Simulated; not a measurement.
**LaAs: a single-point run**

The task is a single-point run on LaAs. The structure is shown as the input types it.

Computed with an electronic-structure code (density functional or hybrid calculation with the settings of its input, plane waves (as first typed), unless a step's input says otherwise).

1 further run of the same task is left out (for a known fault of the program).

### Step 1. The starting structure

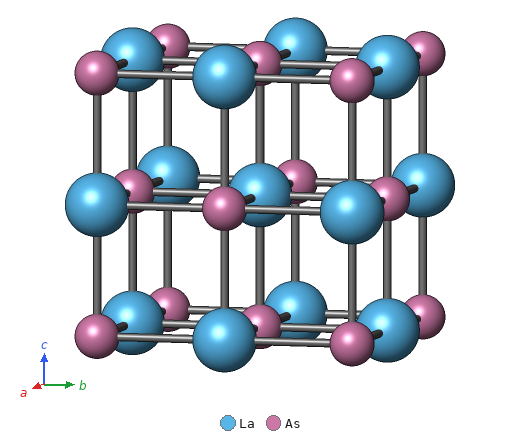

The starting structure, seen slightly off an axis (lanthanum blue, arsenic pink). Atoms on the faces are drawn again on the opposite ones. The cell drawn here is the conventional one.

The input asks for a charge of -0.05 e on the cell.

Structure file:

```xyz
2
Lattice="0.0000 3.1015 3.1015 3.1015 0.0000 3.1015 3.1015 3.1015 0.0000" Properties=species:S:1:pos:R:3 pbc="T T T"
La    3.1015    3.1015    3.1015
As    0.0000    0.0000    0.0000
```

### Step 2. The calculation

Input file input.yaml:

```yaml
crystal:
  lattice:
    - [0.0, 3.1015103826, 3.1015103826]
    - [3.1015103826, 0.0, 3.1015103826]
    - [3.1015103826, 3.1015103826, 0.0]
  atoms:
    - { symbol: La, position: [0.5, 0.5, 0.5] }
    - { symbol: As, position: [0.0, 0.0, 0.0] }
kpoints:
  mp_grid: { grid: [6, 6, 6] }
hamiltonian:
  xc: pbesol
  pseudopotentials: { paw: { folder: soft_1 } }
scf:
  occupations: { method: fermi_dirac, width: 0.02 }
  n_extra_bands: 4
  max_iter: 52
output:
  forces: true
  stress: true
  eigenvalues: true
total_charge: -0.05
```

On the command line:

```console
> dft run input.yaml --threads 4 --pin off --max-ram 3686MiB --backend cpu --events-out ev --progress --plain --runs-dir out
```

The program printed:

```text
Warning: <dir> the record states the generating functional pbe (its physics header spells it `PBE`), which answers neither for hamiltonian.xc's functional nor for the pbesol family's — results may be inconsistent (PPs are generated against a specific XC)
Warning: <dir> the record states the generating functional pbe (its physics header spells it `PBE`), which answers neither for hamiltonian.xc's functional nor for the pbesol family's — results may be inconsistent (PPs are generated against a specific XC)
Warning: RAYON_NUM_THREADS=4 ignored (pool sized by the plan → 4); use --threads N
scf.n_extra_bands = 4 over 14 filled bands (N_el = 26.1): the run solves 18 bands
Engine: dft, aarch64-unknown-linux-gnu
Pseudopotentials: kind: paw
Pseudopotential: La, paw, valence charge 11, recommended cutoff 420 eV (normal), <dir>
Pseudopotential: As, paw, valence charge 15, recommended cutoff 420 eV (normal), <dir>
Functional definition: PBEsol
  exchange = pbesol_x
  correlation = pbesol_c
Crystal: 2 atoms, lattice volume = 59.669 Å³
Basis set: ecut = 420 eV, 1211 PW (Γ), exchange–correlation on 60×60×60 points (8 copies of the dense FFT grid, shifted against one another)
Bands: 18, of which v1, the nominal top of the filled ones, is band 13 counted from 1 (12 counted from 0)
Symmetry: 48 space group operations
Space group: Fm-3m (ITA 225), of the structure as read, at distance tolerance 3.9e-5 Å
k-points: 16 of 216
Non-local potential: La, projectors of the file, l = 0: 3, l = 1: 2, l = 2: 2, l = 3: 3
Non-local potential: As, projectors of the file, l = 0: 2, l = 1: 2, l = 2: 3, l = 3: 1
PAW form: soft (Blöchl's): semilocal exchange-correlation on the pseudo side does not see the compensation charge
PAW frozen core: La, regenerated for the run's functional, and the local potential with it (the file was generated under x = pbe(κ = 0.804, μ = 0.2195149727645171), c = pbe(β = 0.06672455060314922))
PAW frozen core: As, regenerated for the run's functional, and the local potential with it (the file was generated under x = pbe(κ = 0.804, μ = 0.2195149727645171), c = pbe(β = 0.06672455060314922))
PAW one-centre angular grid: La, 590 points (default); XC on 64 Gauss nodes
PAW one-centre angular grid: As, 590 points (default); XC on 64 Gauss nodes
Initial density: superposition of atomic densities (chi_scale 0.1, normalization cell, long waves kept (reshape's long-wave potential 0.00 eV rms))
Initial wavefunctions: pseudopotential atomic-orbital guess
Functional: x = pbesol(κ = 0.804, μ = 0.12345679012345678), c = pbesol(β = 0.046)
SCF iter   1: F=—  HF=-10977.515195 eV  |F-HF|=—  |Δ(HF+E_count)|=         —  Δρ=3.96e-2  dr2=1.30e0  ethr=3.10e-3  ⟨swp⟩=4.3  Hψ=1151  notcnv=0
preconditioner: auto → none  [insulator: Δε(μ)=0.243 eV  Ē_g=10.481 eV  σ=0.020 eV  W_gap=0.95  n_scr=14 (ndim 8)  ℏωp=18.0 eV  f_vac=0.000  D(μ)=0.27/eV (n_scr^D=0)  ε∞_Penn≈4.0]
SCF iter   2: F=—  HF=-10977.192840 eV  |F-HF|=—  |Δ(HF+E_count)|=   3.22e-1  Δρ=2.09e-2  dr2=4.07e-1  ethr=3.10e-3  ⟨swp⟩=3.2  Hψ=760  notcnv=0  defer=13
SCF iter   3: F=—  HF=-10977.079752 eV  |F-HF|=—  |Δ(HF+E_count)|=   1.13e-1  Δρ=1.01e-2  dr2=4.35e-2  ethr=1.56e-3  ⟨swp⟩=3.6  Hψ=512  notcnv=0  defer=13
SCF iter   4: F=—  HF=-10977.071386 eV  |F-HF|=—  |Δ(HF+E_count)|=   8.37e-3  Δρ=1.11e-3  dr2=1.14e-3  ethr=1.67e-4  ⟨swp⟩=3.1  Hψ=638  notcnv=0  defer=13
SCF iter   5: F=—  HF=-10977.071453 eV  |F-HF|=—  |Δ(HF+E_count)|=   6.68e-5  Δρ=4.55e-4  dr2=1.86e-4  ethr=4.39e-6  ⟨swp⟩=3.2  Hψ=621  notcnv=0  defer=13
SCF iter   6: F=—  HF=-10977.071394 eV  |F-HF|=—  |Δ(HF+E_count)|=   5.88e-5  Δρ=2.38e-4  dr2=6.97e-5  ethr=7.13e-7  ⟨swp⟩=2.0  Hψ=559  notcnv=0  defer=13
SCF iter   7: F=—  HF=-10977.071372 eV  |F-HF|=—  |Δ(HF+E_count)|=   2.21e-5  Δρ=9.84e-6  dr2=8.88e-8  ethr=3.84e-10  ⟨swp⟩=8.9  Hψ=1913  notcnv=0
SCF iter   8: F=-10977.071372 eV  HF=-10977.071372 eV  |F-HF|=6.20e-10  |Δ(HF+E_count)|=   6.02e-8  Δρ=1.69e-6  dr2=1.38e-9  ethr=3.41e-10  ⟨swp⟩=5.6  Hψ=1274  notcnv=0
SCF 1 converged in 8 iterations: F = -10977.071372 eV  dr2 = 1.38e-9
SCF converged after 8 iterations
Free energy (F): -10977.071372 eV
Harris-Foulkes:  -10977.071372 eV  (|F-HF|=6.20e-10)
Internal energy: -10977.070454 eV  (E = F + TS)
E sigma→0 (E₀):  -10977.070913 eV
Entropy (-TS):   -0.000918 eV (-0.459 meV/atom)
Fermi energy:    9.434276 eV
--- Per-component energies (eV) ---
  E_band       = -283.948295
  E_kinetic    = 282.727776
  E_local      = -2517.057568  (includes V_loc(G=0)·N_el)
  E_nonlocal   = -302.830652
  E_hartree    = 1330.166356
  E_xc         = -212.121593
  E_vxc        = -218.770783  (∫ρ·V_xc dr)
  E_paw        = -7300.405422  (= ΣΔE_a)
  E_vpaw       = -188.350874  (= ΣTr[D̂ρ^β])
  E_aug_tail   = -0.000007  (compensation charges beyond the density's cutoff)
  E_ewald      = -2258.684812
  E_core_change = 1.135466  (= ΣΔE_core)
  E_smearing   = -0.000918  (= −TS)
  E_closure    = 0.000000  (closes the sum)
  E_deformation_potential = -0.852789  (in the stress; not in F)
  Σ components = -10977.071372   (vs F -10977.071372, Δ=0.00e0)
--- Forces (eV/Å), atoms counted from 1 ---
  atom   1  La     0.00000000    -0.00000000    -0.00000000
  atom   2  As    -0.00000000     0.00000000     0.00000000
  max |Σ_I F_I| component: 7.17e-30 eV/Å
--- Stress (GPa, compression-positive) ---
       -3.629060      -0.000000      -0.000000
       -0.000000      -3.629060      -0.000000
        0.000000       0.000000      -3.629060
  P = ⅓ Tr σ = -3.6291 GPa (-36.291 kbar)
--- Band table (eV; the first three rows and the last of 16) ---
  k-point 0: bands = ["-24.7237", "-24.7237", "-24.7131", "-24.7131", "-24.7131", "-22.8144", "-6.3523", "-6.3523", "-6.3523", "-0.5470", "9.3855", "9.3855", "9.3855", "10.8957", "10.8957", "10.8957", "11.5575", "11.7712"]
  k-point 1: bands = ["-24.7238", "-24.7238", "-24.7131", "-24.7130", "-24.7130", "-22.8061", "-6.5034", "-6.3601", "-6.3601", "-0.2473", "8.2174", "8.7223", "8.7223", "10.8824", "11.1974", "11.1974", "11.8118", "11.8796"]
  k-point 2: bands = ["-24.7239", "-24.7239", "-24.7130", "-24.7129", "-24.7129", "-22.7893", "-6.7773", "-6.3756", "-6.3756", "0.3697", "6.7487", "7.9193", "7.9193", "11.1538", "11.6027", "11.6027", "11.9203", "11.9203"]
  k-point 15: bands = ["-24.7274", "-24.7236", "-24.7131", "-24.7127", "-24.7125", "-22.7656", "-6.6781", "-6.5627", "-6.5376", "0.0627", "7.8882", "8.0834", "8.2699", "10.5904", "11.6335", "11.8272", "11.8657", "11.9016"]
```

Wall time 1.4 s (4 threads of Arm Neoverse N1, shared host); peak memory 0.35 GiB.

### Step 3. Can this be trusted?

This run ends as converged, with warnings (pseudo functional mismatch). Its log warns: «<dir> the record states the generating functional pbe (its physics header spells it `PBE`) ...»

The suspect setting: total_charge is -0.05. With this charge the calculation describes a differently charged system.

To check: delete total_charge (the default then holds).

### Step 4. Second run, to compare

Level of this run: DFT, PBEsol, plane waves, PAW.

Other changes include scf.max_iter.

input.yaml, as its differences from that of step 2:

```diff
@@ -16,3 +16,2 @@
   n_extra_bands: 4
-  max_iter: 52
 output:
@@ -21,2 +20 @@
   eigenvalues: true
-total_charge: -0.05
```

On the command line:

```console
> dft run input.yaml --threads 4 --pin off --max-ram 3686MiB --backend cpu --events-out ev --progress --plain --runs-dir out
```

From the output:

```text
[...]
Basis set: ecut = 420 eV, 1211 PW (Γ), exchange–correlation on 60×60×60 points (8 copies of the dense FFT grid, shifted against one another)
[...]
k-points: 16 of 216
[...]
SCF iter   1: F=—  HF=-10977.889331 eV  |F-HF|=—  |Δ(HF+E_count)|=         —  Δρ=3.62e-2  dr2=1.07e0  ethr=3.10e-3  ⟨swp⟩=4.0  Hψ=1099  notcnv=0
preconditioner: auto → none  [insulator: Δε(μ)=0.068 eV  Ē_g=10.440 eV  σ=0.020 eV  W_gap=0.69  n_scr=14 (ndim 8)  ℏωp=18.0 eV  f_vac=0.000  D(μ)=0.83/eV (n_scr^D=0)  ε∞_Penn≈4.0]
SCF iter   2: F=—  HF=-10977.636002 eV  |F-HF|=—  |Δ(HF+E_count)|=   2.53e-1  Δρ=1.91e-2  dr2=3.35e-1  ethr=3.10e-3  ⟨swp⟩=3.3  Hψ=734  notcnv=0
[...]
SCF iter   7: F=—  HF=-10977.541331 eV  |F-HF|=—  |Δ(HF+E_count)|=   1.42e-5  Δρ=4.23e-5  dr2=1.96e-6  ethr=6.42e-8  ⟨swp⟩=2.0  Hψ=461  notcnv=0
SCF iter   8: F=-10977.541331 eV  HF=-10977.541331 eV  |F-HF|=2.13e-10  |Δ(HF+E_count)|=   6.58e-7  Δρ=1.45e-6  dr2=9.06e-10  ethr=3.85e-10  ⟨swp⟩=5.1  Hψ=1599  notcnv=0
[...]
SCF converged after 8 iterations
Free energy (F): -10977.541331 eV
[...]
E sigma→0 (E₀):  -10977.541317 eV
[...]
Fermi energy:    9.274919 eV
[...]
  P = ⅓ Tr σ = -2.8711 GPa (-28.711 kbar)
[...]
```

Wall time 1.1 s (4 threads of Arm Neoverse N1, shared host); peak memory 0.35 GiB.

```
       run     ending   energy change  pressure (GPa)  gap (eV)  force (eV/Å)  cycles   time
 first try  converged  not comparable            -3.6      0.00          0.00       8  1.4 s
second try  converged               -            -2.9      0.00          0.00       8  1.1 s
```

### Step 5. Outcome

| quantity | value |
| --- | --- |
| first try | converged, 8 SCF cycles |
| fault in the input | wrong charge |
| second try | converged, 8 SCF cycles |
| energy (zero set by the potentials) | -10977.5413 eV |
| pressure | -2.87 GPa |
| gap on the mesh | none (metal on this mesh) |
| largest force | 0.000 eV/Å |

Both runs converge, but their results differ; on mending, the pressure goes from -3.6 to -2.9 GPa. Only the second answers the question as it was meant.
